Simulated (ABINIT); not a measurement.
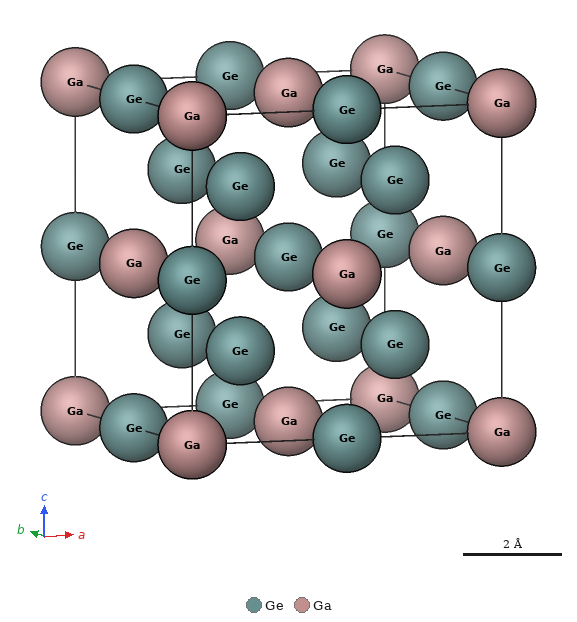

The structure (spheres-only view of the cell 4 times as large as that of the calculation, set on its symmetry axes, seen slightly off an axis). An atom can appear more than once, as a periodic image.

Positron calculation of GaGe₃ (part 1 of 2)

- system: GaGe₃ (4 atoms in the cell)
- method: Kohn-Sham DFT of a periodic cell, PBEsol, JTH PAW PBE v2.0, no spin polarisation (ABINIT 10.8.3)

The structure derives from a Materials Project entry.

**The input**
```
# Datasets
ndtset 2

# Pseudopotentials
pp_dirpath "./"
pseudos "Ge.GGA_PBE-JTH.xml, Ga.GGA_PBE-JTH.xml"

# Structure
acell 4.7901775094 4.7901775094 4.7901775094 Angstrom
rprim
     0.0000000000     0.7071067812     0.7071067812
     0.7071067812     0.0000000000     0.7071067812
     0.7071067812     0.7071067812     0.0000000000
ntypat 2
znucl 32 31
natom 4
typat 1 1 1 2
xred
            1/2            1/2            1/2
            3/4            3/4            3/4
            1/4            1/4            1/4
            0.0            0.0            0.0

# Plane-wave basis
ecut 435.382180 eV
pawecutdg 32.0

# Exchange and correlation
ixc -116133

# SCF cycle
nstep 80

# Output
iomode 3
prteig 0
prtebands 0
prtwf 0

# Dataset 1: electrons
kptopt1 1
ngkpt1 5 5 5
nshiftk1 1
shiftk1 0.0 0.0 0.0
nband1 33
occopt1 3
tsmear1 0.05 eV
tolvrs1 1.0e-10
prtden1 1

# Dataset 2: positron in the electrons' density
positron2 1
ixcpositron2 11
getden2 1
kptopt2 0
nkpt2 1
kpt2 0.0 0.0 0.0
nband2 1
occopt2 2
occ2 1.0
posocc2 1.0
toldfe2 1.0e-7
nline2 10
nnsclo2 2
optforces2 0
optstress2 0
prtden2 0
```

Run on 1 thread of Intel Xeon (Granite Rapids), 32 GiB of memory available, shared host.

Run as:
```bash
abinit run.abi > log 2>&1
```

**The program's output**
```
.Version 10.8.3 of ABINIT
 DATASET    1 : space group Fm -3 m (#225); Bravais cF (face-center cubic)
================================================================================
 Values of the parameters that define the memory need for DATASET  1.
     intxc =       0    ionmov =       0      iscf =      17    lmnmax =      18
     lnmax =       6     mgfft =      36  mpssoang =       3    mqgrid =    3001
     natom =       4  nloc_mem =       2    nspden =       1   nspinor =       1
    nsppol =       1      nsym =      48    n1xccc =       1    ntypat =       2
    occopt =       3   xclevel =       2
       mpw =        1616          nfft =       46656          nkpt =          10
 PAW method is used; the additional fine FFT grid is defined by:
   mgfftf=        48    nfftf =    110592
================================================================================
================================================================================

 DATASET    2 : space group Fm -3 m (#225); Bravais cF (face-center cubic)
================================================================================
 Values of the parameters that define the memory need for DATASET  2.
     intxc =       0    ionmov =       0      iscf =      17    lmnmax =      18
     lnmax =       6     mgfft =      36  mpssoang =       3    mqgrid =    3001
     natom =       4  nloc_mem =       2    nspden =       1   nspinor =       1
    nsppol =       1      nsym =      48    n1xccc =       1    ntypat =       2
    occopt =       2   xclevel =       2
       mpw =         820          nfft =       46656          nkpt =           1
 PAW method is used; the additional fine FFT grid is defined by:
   mgfftf=        48    nfftf =    110592
================================================================================
================================================================================

--------------------------------------------------------------------------------
------------- Echo of variables that govern the present computation ------------
--------------------------------------------------------------------------------
 -outvars: echo values of preprocessed input variables --------
            acell      9.0521235872E+00  9.0521235872E+00  9.0521235872E+00 Bohr
              amu      7.26100000E+01  6.97230000E+01
             ecut      1.60000000E+01 Hartree
           getden1          0
           getden2          1
              ixc     -116133
      ixcpositron1          1
      ixcpositron2         11
           jdtset        1    2
           kptopt1          1
           kptopt2          0
         kptrlatt        5    0    0      0    5    0      0    0    5
          kptrlen1     4.52606179E+01
          kptrlen2     3.00000000E+01
            natom           4
            nband1         33
            nband2          1
           ndtset           2
            ngfft          36      36      36
          ngfftdg          48      48      48
             nkpt1         10
             nkpt2          1
            nline1          4
            nline2         10
           nnsclo1          0
           nnsclo2          2
            nstep          80
             nsym          48
           ntypat           2
           occopt1          3
           occopt2          2
        optforces1          2
        optforces2          0
        optstress1          1
        optstress2          0
        pawecutdg      3.20000000E+01 Hartree
         positron1          0
         positron2          1
           prtden1          1
           prtden2          0
        prtebands           0
           prteig           0
            prtwf           0
            rprim      0.0000000000E+00  7.0710678120E-01  7.0710678120E-01
                       7.0710678120E-01  0.0000000000E+00  7.0710678120E-01
                       7.0710678120E-01  7.0710678120E-01  0.0000000000E+00
           shiftk1     0.00000000E+00  0.00000000E+00  0.00000000E+00
           shiftk2     5.00000000E-01  5.00000000E-01  5.00000000E-01
          spgroup         225
           toldfe1     0.00000000E+00 Hartree
           toldfe2     1.00000000E-07 Hartree
           tolvrs1     1.00000000E-10
           tolvrs2     0.00000000E+00
           tsmear1     1.83746611E-03 Hartree
           tsmear2     1.00000000E-02 Hartree
            typat      1  1  1  2
           useylm           1
           xangst      3.3871670000E+00  3.3871670000E+00  3.3871670000E+00
                       5.0807505001E+00  5.0807505001E+00  5.0807505001E+00
                       1.6935835000E+00  1.6935835000E+00  1.6935835000E+00
                       0.0000000000E+00  0.0000000000E+00  0.0000000000E+00
            xcart      6.4008179728E+00  6.4008179728E+00  6.4008179728E+00
                       9.6012269592E+00  9.6012269592E+00  9.6012269592E+00
                       3.2004089864E+00  3.2004089864E+00  3.2004089864E+00
                       0.0000000000E+00  0.0000000000E+00  0.0000000000E+00
             xred      5.0000000000E-01  5.0000000000E-01  5.0000000000E-01
                       7.5000000000E-01  7.5000000000E-01  7.5000000000E-01
                       2.5000000000E-01  2.5000000000E-01  2.5000000000E-01
                       0.0000000000E+00  0.0000000000E+00  0.0000000000E+00
            znucl       32.00000   31.00000

================================================================================

 chkinp: Checking input parameters for consistency, jdtset=   1.

 chkinp: Checking input parameters for consistency, jdtset=   2.

================================================================================
== DATASET  1 ==================================================================

--- !DatasetInfo
iteration_state: {dtset: 1, }
dimensions: {natom: 4, nkpt: 10, mband: 33, nsppol: 1, nspinor: 1, nspden: 1, mpw: 1616, }
cutoff_energies: {ecut:  16.0, pawecutdg:  32.0, }
electrons: {nelect:   5.50000000E+01, charge:   0.00000000E+00, occopt:   3.00000000E+00, tsmear:   1.83746611E-03, }
meta: {optdriver: 0, ionmov: 0, optcell: 0, iscf: 17, paral_kgb: 0, }
...

 Real(R)+Recip(G) space primitive vectors, cartesian coordinates (Bohr,Bohr^-1):
 R(1)=  0.0000000  6.4008180  6.4008180  G(1)= -0.0781150  0.0781150  0.0781150
 R(2)=  6.4008180  0.0000000  6.4008180  G(2)=  0.0781150 -0.0781150  0.0781150
 R(3)=  6.4008180  6.4008180  0.0000000  G(3)=  0.0781150  0.0781150 -0.0781150
 Unit cell volume ucvol=  5.2448905E+02 bohr^3
 Angles (23,13,12)=  6.00000000E+01  6.00000000E+01  6.00000000E+01 degrees

 Coarse grid specifications (used for wave-functions):

 getcut: wavevector=  0.0000  0.0000  0.0000  ngfft=  36  36  36
         ecut(hartree)=     16.000   => boxcut(ratio)=   2.20865

 getcut : COMMENT -
  Note that boxcut > 2.2 ; recall that boxcut=Gcut(box)/Gcut(sphere) = 2
  is sufficient for exact treatment of convolution.
  Such a large boxcut is a waste : you could raise ecut
  e.g. ecut=   19.512540 Hartrees makes boxcut=2

 Fine grid specifications (used for densities):

 getcut: wavevector=  0.0000  0.0000  0.0000  ngfft=  48  48  48
         ecut(hartree)=     32.000   => boxcut(ratio)=   2.08234

--- Pseudopotential description ------------------------------------------------
- pspini: atom type   1  psp file is ./Ge.GGA_PBE-JTH.xml
 Pseudopotential format is: paw10
 basis_size (lnmax)=  6 (lmn_size= 18), orbitals=   0   0   1   1   2   2
 Spheres core radius: rc_sph= 2.30476891
 Shapefunction is SIN type: shapef(r)=[sin(pi*r/rshp)/(pi*r/rshp)]**2
 Radius for shape functions =  1.99988291
 Compensation charge density is not taken into account in XC energy/potential

- pspini: atom type   2  psp file is ./Ga.GGA_PBE-JTH.xml
 Pseudopotential format is: paw10
 basis_size (lnmax)=  6 (lmn_size= 18), orbitals=   0   0   1   1   2   2
 Spheres core radius: rc_sph= 2.10359248
 Shapefunction is BESSEL type: shapef(r,l)=aa(1,l)*jl(q(1,l)*r)+aa(2,l)*jl(q(2,l)*r)
 Radius for shape functions =  1.80829011
 Compensation charge density is not taken into account in XC energy/potential

   4.64240757E+03                                ecore*ucvol(ha*bohr**3)
--------------------------------------------------------------------------------

================================================================================

--- !BeginCycle
iteration_state: {dtset: 1, }
solver: {iscf: 17, nstep: 80, nline: 4, wfoptalg: 10, }
tolerances: {tolvrs: 1.00E-10, }
...

     iter   Etot(hartree)      deltaE(h)  residm     nres2
 ETOT  1  -364.50457465366    -3.645E+02 1.972E+00 1.955E+00
 ETOT  2  -365.70340374262    -1.199E+00 1.796E-01 8.181E-01
 ETOT  3  -365.69015699833     1.325E-02 4.454E-02 2.591E-02
 ETOT  4  -365.69044691735    -2.899E-04 4.354E-03 5.285E-03
 ETOT  5  -365.69040087108     4.605E-05 2.537E-02 5.816E-04
 ETOT  6  -365.69039822914     2.642E-06 3.875E-03 1.653E-04
 ETOT  7  -365.69040423784    -6.009E-06 1.580E-02 2.201E-04
 ETOT  8  -365.69040440973    -1.719E-07 2.577E-03 2.438E-05
 ETOT  9  -365.69040774454    -3.335E-06 3.877E-03 1.272E-05
 ETOT 10  -365.69040776969    -2.515E-08 1.997E-03 5.679E-06
 ETOT 11  -365.69040766284     1.068E-07 1.007E-03 6.797E-07
 ETOT 12  -365.69040766767    -4.824E-09 1.270E-03 8.464E-08
 ETOT 13  -365.69040767358    -5.909E-09 5.717E-04 2.121E-07
 ETOT 14  -365.69040767643    -2.856E-09 7.103E-04 3.300E-07
 ETOT 15  -365.69040770240    -2.597E-08 3.001E-04 1.368E-06
 ETOT 16  -365.69040772960    -2.720E-08 3.705E-04 2.642E-06
 ETOT 17  -365.69040768611     4.349E-08 1.520E-04 8.519E-07
 ETOT 18  -365.69040766496     2.115E-08 1.865E-04 1.131E-08
 ETOT 19  -365.69040767118    -6.218E-09 7.554E-05 1.625E-07
 ETOT 20  -365.69040766945     1.727E-09 9.246E-05 5.297E-08
 ETOT 21  -365.69040766909     3.662E-10 3.715E-05 1.452E-08
 ETOT 22  -365.69040766929    -2.070E-10 4.539E-05 2.419E-08
 ETOT 23  -365.69040766886     4.361E-10 1.821E-05 7.470E-09
 ETOT 24  -365.69040766878     7.657E-11 2.222E-05 1.181E-09
 ETOT 25  -365.69040766883    -4.530E-11 8.925E-06 1.199E-10
 ETOT 26  -365.69040766883    -6.196E-12 1.086E-05 3.188E-10
 ETOT 27  -365.69040766883     1.194E-12 4.373E-06 4.854E-10
 ETOT 28  -365.69040766884    -4.718E-12 5.306E-06 5.420E-10
 ETOT 29  -365.69040766883     1.074E-11 2.142E-06 8.956E-11

 At SCF step   29       nres2   =  8.96E-11 < tolvrs=  1.00E-10 =>converged.

 Cartesian components of stress tensor (hartree/bohr^3)
  sigma(1 1)=  1.80422700E-04  sigma(3 2)=  0.00000000E+00
  sigma(2 2)=  1.80422700E-04  sigma(3 1)=  0.00000000E+00
  sigma(3 3)=  1.80422700E-04  sigma(2 1)=  0.00000000E+00

--- !ResultsGS
iteration_state: {dtset: 1, }
comment   : Summary of ground state results
lattice_vectors:
- [  0.0000000,   6.4008180,   6.4008180, ]
- [  6.4008180,   0.0000000,   6.4008180, ]
- [  6.4008180,   6.4008180,   0.0000000, ]
lattice_lengths: [   9.05212,    9.05212,    9.05212, ]
lattice_angles: [ 60.000,  60.000,  60.000, ] # degrees, (23, 13, 12)
lattice_volume:   5.2448905E+02
convergence: {deltae:  1.074E-11, res2:  8.956E-11, residm:  2.142E-06, diffor: null, }
etotal    :  -3.65690408E+02
entropy   :   0.00000000E+00
fermie    :   2.96086810E-01
cartesian_stress_tensor: # hartree/bohr^3
- [  1.80422700E-04,   0.00000000E+00,   0.00000000E+00, ]
- [  0.00000000E+00,   1.80422700E-04,   0.00000000E+00, ]
- [  0.00000000E+00,   0.00000000E+00,   1.80422700E-04, ]
pressure_GPa:  -5.3082E+00
xred      :
- [  5.0000E-01,   5.0000E-01,   5.0000E-01, Ge]
- [  7.5000E-01,   7.5000E-01,   7.5000E-01, Ge]
- [  2.5000E-01,   2.5000E-01,   2.5000E-01, Ge]
- [  0.0000E+00,   0.0000E+00,   0.0000E+00, Ga]
cartesian_forces: # hartree/bohr
- [ -4.10812550E-32,  -4.10812550E-32,   1.23243765E-31, ]
- [  4.10812550E-32,   2.05406275E-31,  -4.51893805E-31, ]
- [  4.10812550E-32,  -1.23243765E-31,   2.05406275E-31, ]
- [ -4.10812550E-32,  -4.10812550E-32,   1.23243765E-31, ]
force_length_stats: {min:   1.36251109E-31, max:   4.98083746E-31, mean:   2.53406486E-31, }
...

 Integrated electronic density in atomic spheres:
 ------------------------------------------------
 Atom  Sphere_radius  Integrated_density
    1        2.30477         12.13895352
    2        2.30477         12.13684190
    3        2.30477         12.13684190
    4        2.10359         10.96429863

================================================================================

 ----iterations are completed or convergence reached----
```

Timing: the ABINIT run behind this (4 atoms in its input) took 38 s of wall time on one thread of Intel Xeon 6975P-C (Granite Rapids). The machine was shared with other jobs, which can slow a run.
